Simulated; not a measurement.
# BP (F-43m): La_B, q = −1, part 2 of 2

One charge state (−1) of a substitutional impurity in BP (F-43m), run in a cell of 54 host atoms with 1 B taken out and 1 La put in.

Plane-wave PAW DFT, r2SCAN; relaxation and single points of a defect supercell at fixed charge in a uniform background.

So far: Set-up; Relaxing the atoms, r2SCAN.

### Step 2. Relaxing the atoms, r2SCAN (continued)

Level of this step: plane-wave PAW DFT, r2SCAN; relaxation of all atoms of a defect supercell at fixed charge in a uniform background; PAW set soft_1.

Step by step:

| step | energy less that of the first step (eV) | largest force component (eV/Å) |
| --- | --- | --- |
| 1 | 0.0000 | 13.9132 |
| 2 | -10.7510 | 7.1186 |
| 3 | -17.1258 | 3.2500 |
| 4 | -19.2773 | 1.0882 |
| 5 | -19.6574 | 0.4926 |
| 6 | -19.9264 | 0.5224 |
| 7 | -20.1079 | 0.4740 |
| 8 | -20.2826 | 0.3520 |
| 9 | -20.3419 | 0.4956 |
| 10 | -20.4042 | 0.1761 |
| 11 | -20.3979 | 0.4367 |
| 12 | -20.4094 | 0.0464 |
| 13 | -20.4099 | 0.0238 |
| 14 | -20.4100 | 0.0175 |

Relaxation step 11 was tried and not accepted.

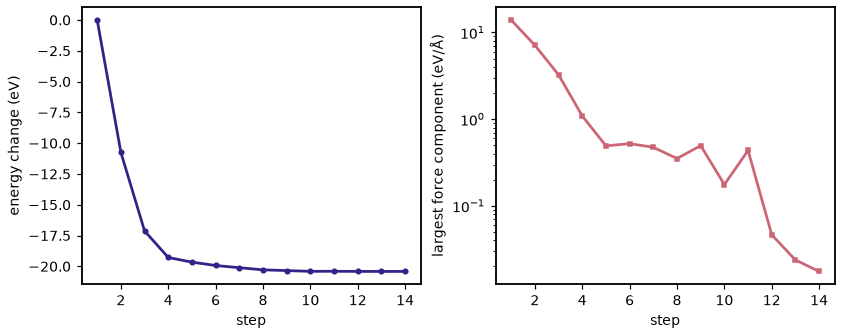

Energy and largest force along the relaxation.

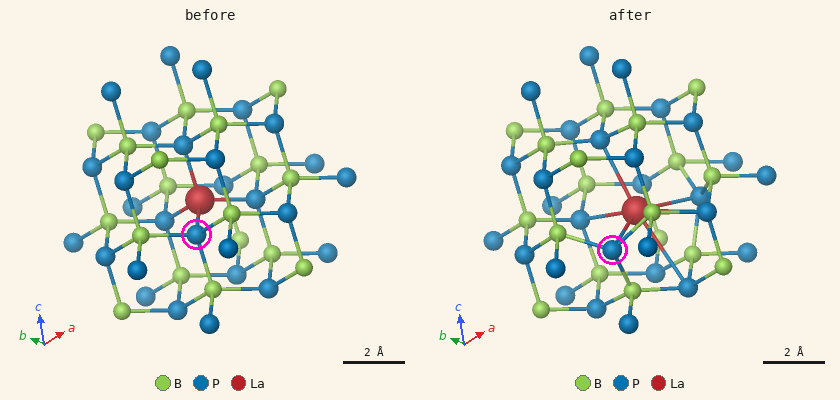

Before and after: the atoms that start within 5 Å of the centre. P22, which moves most, is ringed if it is among them.

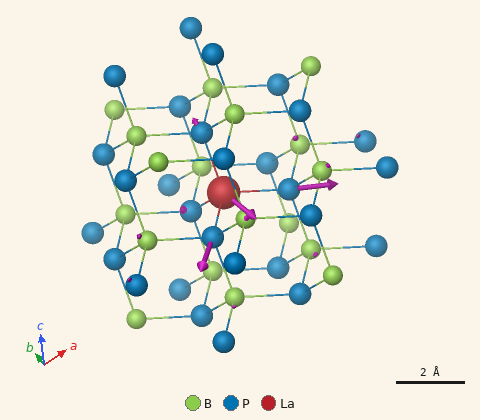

Displacements in the relaxation from the typed sites near the centre, exaggerated, the mean shift taken out; the longest in the cell stands for 0.95 Å.

The atoms that moved most (Å, from the sites as typed, ahead of the random displacement, the mean shift of all atoms taken out):

| atom | dx | dy | dz | length |
| --- | --- | --- | --- | --- |
| P22 | -0.488 | -0.575 | -0.574 | 0.948 |
| P40 | -0.457 | 0.557 | 0.557 | 0.911 |
| La47 | -0.755 | -0.019 | -0.024 | 0.756 |
| P24 | 0.157 | 0.074 | -0.061 | 0.184 |
| P28 | 0.155 | -0.061 | 0.074 | 0.182 |
| B11 | 0.108 | 0.026 | 0.026 | 0.114 |
| B29 | 0.097 | -0.014 | -0.014 | 0.099 |
| B45 | -0.038 | -0.067 | 0.015 | 0.078 |

The largest force component ends at 0.0175 eV/Å, within the tolerance of 0.02 eV/Å. The energy fell by 20.41 eV, counted from the randomly displaced start.

Neighbours of La47 at the end:

| atom | distance (Å) |
| --- | --- |
| P22 | 2.538 |
| P40 | 2.563 |
| P24 | 2.658 |
| P28 | 2.660 |
| B41 | 2.784 |
| B45 | 2.787 |
| B5 | 2.811 |
| B9 | 2.814 |

Among the atoms that came to bonding distance: P40–P4 2.47 Å (from 3.21); P22–P4 2.46 Å (from 3.21).

### Step 3. Levels and charges at this geometry

This run also reports how far each state near the gap is spread, and the spin density at the nuclei.

File qm1_M1.point/input.yaml:

```yaml
crystal:
  checkpoint: "../qm1_M1.relax.run"
  host: checkpoint
total_charge: -1
basis:
  ecutwfc: 500
  xc_grid: 2
hamiltonian:
  xc: r2scan
  pseudopotentials: { kind: paw, paw: { folder: soft_1 } }
kpoints:
  mp_grid: { grid: [2, 2, 2], shift: [0.5, 0.5, 0.5] }
magnetization:
  spin_polarized: true
  initial_magnetization: 1
  spin_locking: { lock_magnetization: hard }
scf:
  occupations: { method: fixed }
  max_iter: 60
output:
  forces: true
  eigenvalues: true
  charged_corrections:
    epsilon: 9.31
    static_epsilon: 9.42
    defect_position: [0.666667, 0.333333, 0.666667]
  eigenstates: { localisation: true }
  populations: true
  efg: {}
checkpoint:
  read: "../qm1_M1.relax.run"
  write: "../qm1_M1.point.run"
  compress: false
  write_wavefunctions: false
  write_every: 100000
```

Launch:

```bash
> dft run input.yaml --threads 4 --pin off --max-ram 7536MiB --backend cpu --events-out ev --progress --plain --runs-dir out
```

Numbers of over 12 decimals in the logs are rounded to 6 here.

The log of the run:

```text
[...]
crystal.checkpoint: the structure is that of <dir>, a `relax` run, at its step 14: its result, under r2scan at a charge of -1 e; 54 atoms read, 0 with a starting moment; crystal.structure_sha256 for this input is
La: projections on atomic orbitals take those of the free atom [Kr 4d10] 4f0 5s2 5p6 5d1 6s2, of charge +0.00 (hamiltonian.pseudopotentials.projection_atoms); the dataset's partial waves leave at most 1.9e-5 of an orbital's norm unspanned inside its sphere
La: output.efg is read without spin–orbit coupling, which moves field gradients at and beside such atoms by some per cent and up to a factor of two; PAW files take it under magnetization.noncollinear and magnetization.spin_orbit
[...]
Crystal: 54 atoms, lattice volume = 630.129 Å³
Basis set: ecut = 500 eV, 16049 PW (Γ), exchange–correlation on 144×144×144 points (8 copies of the dense FFT grid, shifted against one another)
Bands: 167, of which v1, the nominal top of the filled ones, is band 113 counted from 1 (112 counted from 0)
Symmetry: 1 space group operations
[...]
k-points: 4 of 8 (time reversal used)
[...]
Stability of the state it starts from, as read at its close in the collinear treatment: not read, because the mixer in use, unlike msr1, does not test its closes by its own steps (another_mixer); its run was given moments
Starting moments: Σ|m| = 1 μB on 54 of 54 sites; this step starts from the density that it was given
[...]
SCF iter   1: F=—  HF=-30840.444011 eV  |F-HF|=—  |Δ(HF+E_count)|=         —  Δρ=6.73e-7 (↑6.73e-7 ↓6.63e-7)  dr2=6.48e-9  dr2_τ=7.25e-11  dr2_m=9.77e-12  M=1.000 μB ∫|m|=1.032 μB  β_m=1.20  ethr=9.13e-12  ⟨swp⟩=3.5  Hψ=3162  notcnv=0
[...]
SCF iter   2: F=-30840.444011 eV  HF=-30840.444011 eV  |F-HF|=2.32e-9  |Δ(HF+E_count)|=   1.92e-9  Δρ=5.03e-7 (↑5.03e-7 ↓5.02e-7)  dr2=3.61e-9  dr2_τ=4.09e-11  dr2_m=9.75e-13  M=1.000 μB ∫|m|=1.032 μB  ethr=2.88e-12  ⟨swp⟩=2.0  Hψ=2268  notcnv=0
SCF 1 converged in 2 iterations: F = -30840.444011 eV  dr2 = 3.61e-9
[...]
this state was not tested for a lower state beside it, because the mixer in use, unlike msr1, does not test its closes by its own steps (another_mixer; see scf.mixing.algorithm and scf.lower_state_search)
SCF converged after 2 iterations
Magnetization: 1.0000 μB (113.0000 up, 112.0000 down)
Absolute magnetization: 1.0348 μB (∫|ρ↑−ρ↓|, with the PAW one-centre terms)
[...]
Per-site moments (μB) at R_I (Å): [(0.00334205, 0.809123), (0.00310245, 0.790368), (0.00373789, 0.809035), [... 51 left out ...]
Free energy (F): -30840.444011 eV
[...]
Internal energy: -30840.444011 eV  (E = F + TS)
E sigma→0 (E₀):  -30840.444011 eV
Fermi energy:    11.436651 (↑ 11.597836, ↓ 10.531756) eV
[...]
--- Forces (eV/Å), atoms counted from 1 ---
  atom   1  B      0.00369834     0.00587465     0.00537349
  atom   2  P     -0.00811264    -0.00397935     0.00018510
  [... 8 atoms left out ...]
  atom  11  B      0.00062218     0.00081795    -0.00332630
  [... 10 atoms left out ...]
  atom  22  P      0.00403620     0.00632702     0.00418971
  [... 1 atom left out ...]
  atom  24  P      0.00125885     0.00181783     0.00264423
  [... 3 atoms left out ...]
  atom  28  P      0.00020268    -0.00122931     0.00139077
  atom  29  B      0.00042253     0.00010185    -0.00343530
  [... 5 atoms left out ...]
  atom  35  B     -0.00210737     0.00823274    -0.00378624
  [... 1 atom left out ...]
  atom  37  B      0.00041867     0.01203572    -0.00618116
  [... 2 atoms left out ...]
  atom  40  P     -0.00460804     0.00649120    -0.00040459
  [... 6 atoms left out ...]
  atom  47  La     0.00102584    -0.01747536    -0.00372313
  [... 3 atoms left out ...]
  atom  51  B      0.00173140     0.00807890    -0.00549862
  [... 3 atoms left out ...]
  max |Σ_I F_I| component: 5.79e-3 eV/Å
--- PAW observables at the nuclei: V_zz in 10²¹ V/m², potentials from the cell's mean, atoms counted from 1 ---
  [... 20 lines on atoms farther from the defect left out ...]
  atom  11  B  V_zz =    +0.398560   η = 0.3796   by run symmetry: allowed
            electrostatic potential = -326.989520 V   contact ρ = 485.270392 e/Å³   contact ρ_s (e/Å³): all electrons +0.021305, valence +0.022065
  [... 20 lines on atoms farther from the defect left out ...]
  atom  22  P  V_zz =    -9.992086   η = 0.2388   by run symmetry: allowed
[...]
atom  24  P  V_zz =    -8.101248   η = 0.2209   by run symmetry: allowed
[...]
atom  28  P  V_zz =    -8.092722   η = 0.2175   by run symmetry: allowed
[...]
atom  29  B  V_zz =    +0.363277   η = 0.5053   by run symmetry: allowed
[...]
atom  35  B  V_zz =    -0.343055   η = 0.3083   by run symmetry: allowed
[...]
atom  37  B  V_zz =    +0.203099   η = 0.7960   by run symmetry: allowed
[...]
atom  40  P  V_zz =   -10.021694   η = 0.2492   by run symmetry: allowed
[...]
atom  47  La V_zz =    -7.405003   η = 0.0918   by run symmetry: allowed
[...]
atom  51  B  V_zz =    +0.203053   η = 0.7875   by run symmetry: allowed
[...]
--- Charged-cell corrections in eV (Makov–Payne, q = -1.000 e, ε = 9.310 of the electrons, 9.420 with the ions) ---
[...]
E_corr1          = +0.260537  (monopole, q²α_M/2εL)
  F Makov-Payne    = n/a  (the rows are of the electrons' constant alone; dft place-levels tells what screens the charge)
[...]
--- Band table (eV; the first three rows and the last of 8) ---
[...]
[... further k-points left out ...]
--- Löwdin populations: 54 sites ---
  site symbol       q [e]    m [muB]
     0      B      3.6552     0.0108
     1      P      4.2433     0.0069
  [... 8 atoms left out ...]
    10      B      3.7094     0.0103
  [... 10 atoms left out ...]
    21      P      4.4772     0.0269
  [... 1 atom left out ...]
    23      P      4.5412     0.0061
  [... 3 atoms left out ...]
    27      P      4.5426     0.0064
    28      B      3.7163     0.0279
  [... 5 atoms left out ...]
    34      B      3.6888     0.0091
  [... 1 atom left out ...]
    36      B      3.6609     0.0118
  [... 2 atoms left out ...]
    39      P      4.4973     0.0172
  [... 6 atoms left out ...]
    46     La     10.9542     0.1835
  [... 3 atoms left out ...]
    50      B      3.6613     0.0118
  [... 3 atoms left out ...]
  spilling = 0.009528 (of n_electrons = 225.000000)
```

It took 98 s on 4 threads of Arm Neoverse N1, shared host; peak memory 3.1 GiB; 6.3 min of CPU time.

States next to the filling edge at the first k-point, on the run's own zero (eigenstates.tsv). The participation number counts the atoms that a state is spread over, of 54; bands count from 0.

| spin | band | energy (eV) | occupation | participation | largest share on | share |
| --- | --- | --- | --- | --- | --- | --- |
| down | 106 | 8.654 | 1.00 | 45.1 | P22 | 0.05 |
| down | 107 | 9.012 | 1.00 | 38.3 | P28 | 0.07 |
| down | 108 | 9.162 | 1.00 | 38.8 | P40 | 0.09 |
| down | 109 | 9.721 | 1.00 | 21.5 | P22 | 0.16 |
| down | 110 | 9.891 | 1.00 | 19.0 | P24 | 0.12 |
| down | 111 | 10.026 | 1.00 | 20.9 | P40 | 0.15 |
| down | 112 | 11.334 | 0.00 | 26.2 | La47 | 0.14 |
| down | 113 | 11.573 | 0.00 | 40.8 | La47 | 0.07 |
| down | 114 | 11.591 | 0.00 | 50.4 | P22 | 0.03 |
| down | 115 | 11.819 | 0.00 | 46.8 | La47 | 0.05 |
| down | 116 | 11.827 | 0.00 | 46.9 | P48 | 0.03 |
| up | 107 | 8.995 | 1.00 | 37.9 | P28 | 0.07 |
| up | 108 | 9.136 | 1.00 | 38.2 | P40 | 0.09 |
| up | 109 | 9.684 | 1.00 | 22.1 | P22 | 0.15 |
| up | 110 | 9.870 | 1.00 | 19.5 | P24 | 0.12 |
| up | 111 | 9.988 | 1.00 | 21.2 | P40 | 0.14 |
| up | 112 | 11.187 | 1.00 | 22.4 | La47 | 0.16 |
| up | 113 | 11.507 | 0.00 | 37.6 | La47 | 0.08 |
| up | 114 | 11.554 | 0.00 | 49.6 | P22 | 0.04 |
| up | 115 | 11.753 | 0.00 | 47.7 | La47 | 0.05 |
| up | 116 | 11.790 | 0.00 | 47.0 | P48 | 0.03 |
| up | 117 | 11.957 | 0.00 | 45.5 | La47 | 0.05 |

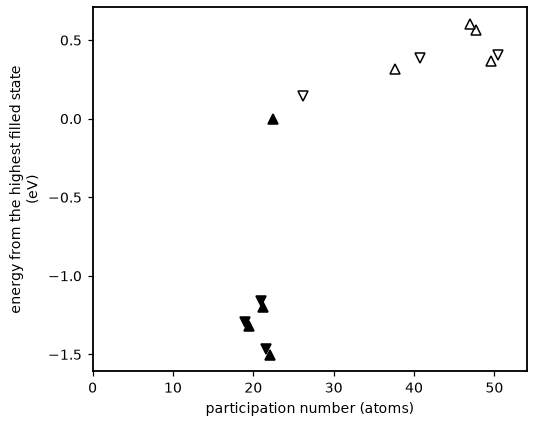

States next to the filling edge at the first k-point: energy against spread. Filled marks are occupied, open marks empty; triangles up and down are the spins.

Valence electrons by atom (Löwdin), nearest atoms first, with the excess over far atoms of the same element, which can also hold differences between inequivalent host sites (the log counts sites from 0):

| atom | distance from the centre (Å) | electrons | excess |
| --- | --- | --- | --- |
| La47 | 0.76 | 10.954 | - |
| P28 | 2.13 | 4.543 | 0.263 |
| P24 | 2.14 | 4.541 | 0.261 |
| P40 | 2.87 | 4.497 | 0.217 |
| P22 | 2.92 | 4.477 | 0.197 |
| B51 | 3.20 | 3.661 | 0.010 |
| B37 | 3.21 | 3.661 | 0.010 |
| B29 | 3.24 | 3.716 | 0.065 |

The largest moments in the atoms' spheres: La47 0.05, B41 0.02, B45 0.02, P22 0.01, B5 0.01, B9 0.01 μB.

Isotropic hyperfine couplings from the contact spin densities (Fermi contact term with core polarisation, no dipolar part), the largest:

| atom | isotope | distance from the centre (Å) | contact spin density (e/Å³) | A (MHz) |
| --- | --- | --- | --- | --- |
| P40 | 31P | 2.87 | 0.435 | 116.8 |
| P22 | 31P | 2.92 | 0.392 | 105.2 |
| P48 | 31P | 5.87 | 0.348 | 93.4 |
| P4 | 31P | 4.93 | 0.334 | 89.6 |
| P36 | 31P | 3.75 | 0.318 | 85.3 |
| P26 | 31P | 3.74 | 0.317 | 85.2 |
| P20 | 31P | 4.92 | 0.233 | 62.6 |
| P34 | 31P | 4.91 | 0.232 | 62.2 |
| P54 | 31P | 3.75 | 0.229 | 61.4 |
| P2 | 31P | 4.92 | 0.228 | 61.2 |

From the caveats of place-levels on the r2SCAN run of this state at a 2×2×2 shifted mesh, each cut to its opening words:

- charge −1 (1 μB): it parts from the run at its places by a charge that spreads by about 2.3 Å along one vector (1.4 Å or more is wide), by its potential at epsilon 9.31, taken [...]
- charge −1 (1 μB): a band-filling correction moves a carrier to the host's band edge, which changes its energy by -0.337 eV
- charge −1 (1 μB): its alignment with the host at atomic sites is doubtful: the mean over the far sites moves by +0.0581 eV from their farther parts to their nearer, more than [...]
- charge −1 (1 μB): filled levels lie above empty ones at the fixed electron count
- charge −1 (1 μB): flagged: stability check not made

### Step 4. What came out

```
charge                                                                 : −1
total moment                                                           : 1.00 μB, locked in the input
energy gained in the first finished relaxation of this state as set up : 20.41 eV, from the randomly displaced start
largest displacement from the ideal sites                              : 0.95 Å
neighbours of La47                                                     : P 2.54, P 2.56, P 2.66, P 2.66, B 2.78, B 2.79, B 2.81, B 2.81 Å
move of La47 off its site                                              : 0.76 Å
states at the filling edge                                             : highest filled above lowest empty
```

In words: At charge −1 the cell relaxes by 20.41 eV from its start (a figure that depends in part on that start) in its first finished relaxation; after the last one (r2SCAN) atoms stand up to 0.95 Å from the ideal sites. place-levels (r2SCAN) holds charge −1 at 1 μB, and puts (0/−1) at 1.46 eV (with band filling) above the valence top, with a gap of 1.41 eV. The energy fell by 20.410 eV from the randomly displaced start; against the sites as typed, P22 ends farthest off, by 0.95 Å, once the mean shift is taken out. La47 ends 0.76 Å from where it was put, so the defect's name tells the start alone. Against a neutral run at the same places, place-levels reads the difference in charge as wide (2.30 Å where it is widest against the cell, wide from 1.36 Å); the carrier so read can be that of either run. Under r2SCAN at a 2×2×2 shifted mesh, the highest filled level lies above the lowest empty one, over k-points or spin channels, which fixed occupations don't describe. Under r2SCAN at a 2×2×2 shifted mesh, the place-levels run that reads this state adds a band-filling term of -0.34 eV, which it does where it finds carriers beyond a band edge of the host. Under r2SCAN the spin or a carrier reads as spread out; as far as it is, those hyperfine couplings shrink as the cell grows and aren't those of a centre alone. Limits: r2SCAN makes the gap too small and tends to spread out bound carriers; spin–orbit coupling, which can matter with heavy atoms, is left out.

[Logs are printed without paths, hosts, clocks, repeated set-up lines and the standing remarks that a program may print on its own settings, such as how far it seeks lower states.]

[Hosts, paths, dates, database ids (printed as entryN), source tags and the programs' standing remarks are cut or masked in the printed files.]

[A defect's name tells the site on which it was built; relaxed atoms can leave that site.]

[For some hosts the program warned that the k-mesh of the response run may be too coarse for force constants and the static dielectric constant; such warnings are not shown here.]
